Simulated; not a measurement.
# Magnetic order in a calculation of FeP

FeP in the orthorhombic space group Pnma. Collinear spins, LDA. Red arrows stand for moments up, blue ones for moments down; the arrows' direction in space is only a way to draw them. Other atoms are drawn small. Thin lines mark a cell that repeats in the calculation.

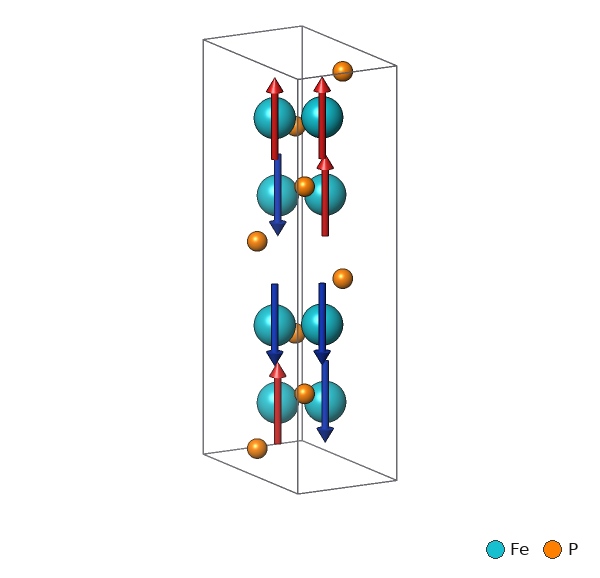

The Fe atoms carry 0.49 to 0.58 μB each, as the program attributes them to the atoms. Counted once each, as many moments point up as down, so the order is antiferromagnetic. One run doesn't tell whether another order has a lower energy.

Measured cost: 2.6 min on 4 threads of Arm Neoverse V2, shared host (SCF, LDA, spin-polarised, FeP, 16 atoms, k-mesh 10×14×4, cutoff 420 eV).
